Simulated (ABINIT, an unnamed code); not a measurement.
# SiC (Moissanite 3C): heat capacity C_V against temperature, fitted and tested on a withheld row

System: SiC (Moissanite 3C), 1 Si and 1 C in the cell, space group F-43m. Cell as run: a = 3.059, b = 3.059, c = 3.059 Å, angles 60.0, 60.0, 60.0°, 2 atoms.

Method: DFT LDA, scalar-relativistic, plane waves, PseudoDojo norm-conserving pseudopotentials (ABINIT 10.8.3). Settings shared by all rows: cutoff 37 Ha, 12×12×12 k-mesh, nonlocal form spherical harmonics, fixed occupations, 4×4×4 q-mesh, DOS mesh 18×18×18. Electron-phonon coupling alone, on the mass shell and without the expansion of the lattice, changes the 1.31 eV Kohn-Sham gap of SiC (Moissanite 3C) by -133 meV at 0 K and by -155 meV at 300 K, in the last sum; the other sums gave -114, -113 and -126 meV at 0 K, so the value is not converged. The base run prints -0.34 GPa, mostly the error of a finite basis; the relaxation, with a smoothed and higher cutoff, had brought the cell to rest. The cutoff lies under the value recommended for these files.

Harmonic thermodynamic functions per atom, summed over the density of states scaled to three modes an atom; melting is ignored.

Computed values, one withheld:

| temperature (K) | heat capacity C_V (J/mol-atom/K) |
| --- | --- |
| 0 | 0.00 |
| 50 | 0.24 |
| 100 | 2.18 |
| 200 | 8.17 |
| 300 | 13.40 |
| 400 | 16.98 |
| 500 | 19.26 |
| 600 | 20.74 |
| 700 | 21.73 |
| 800 | 22.42 |
| 900 | ? |
| 1000 | 23.28 |

**Question.** What heat capacity C_V should the row at temperature = 900 K hold? Fit a suitable law to the other rows.

**Law.** At high temperature the harmonic heat capacity approaches 3R as C_V = 3R (1 − Θ²/20T²), a straight line in 1/T², with Θ the second-moment Debye temperature. Only rows above 0.85 × 3R are used. In symbols, C_V = c0 + c1 (10⁴/T²), with heat capacity C_V in J/mol-atom/K.

**Fit.** Least squares on 3 rows: the means are 0.0153443 for 10⁴/T² and 22.4767 for the value; the sums about the means are Sxx = 5.4281e-5 and Sxy = -0.00809006. So c1 = Sxy/Sxx = -149.039 and c0 = 22.4767 − c1 × 0.0153443 = 24.7636.

| temperature (K) | 10⁴/T² | computed | fit | computed − fit |
| --- | --- | --- | --- | --- |
| 700 | 0.020408 | 21.73 | 21.722 | 0.008 |
| 800 | 0.015625 | 22.42 | 22.435 | -0.015 |
| 1000 | 0.01 | 23.28 | 23.273 | 0.007 |

The intercept, 24.76, stands against 3R = 24.94 J/(mol K). From the slope, Θ = √(−20 × 10⁴ c1 / c0) = 1100 K. The 1/T⁴ term that the line leaves out flattens the slope, so this Θ is somewhat low.

**Prediction.** At temperature = 900 K, 10⁴/T² = 0.012346, so the law predicts 22.924 J/mol-atom/K. The computed value is 22.91 J/mol-atom/K, 0.014 below the prediction (0.1 % of it). The row lies between fitted rows, so this is an interpolation.

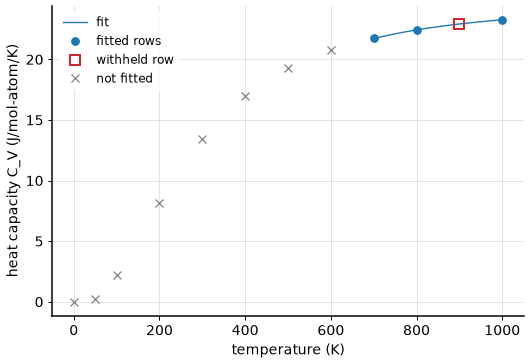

The rows, the fitted law and the withheld row.

Measured cost of this study's runs, whether or not they are used above (ABINIT, LDA, SiC, 2 atoms, k-mesh 12×12×12, cutoff 37 Ha), on shared hosts:

| run | q-mesh | hardware | wall time |
| --- | --- | --- | --- |
| single point | – | 4 MPI ranks of Arm Neoverse V1 | 4.6 s |
| phonons by linear response | 4×4×4 | 4 MPI ranks of Arm Neoverse V1 | 25 min |
| phonon density of states | 4×4×4 | 1 thread of Arm Neoverse V1 | 6.5 s |

Each time is that of one step. Some steps read the files of earlier runs, which need not all be listed here.

[Hosts, paths, dates, database ids (printed as entryN), source tags and the programs' standing remarks are cut or masked in the printed files.]
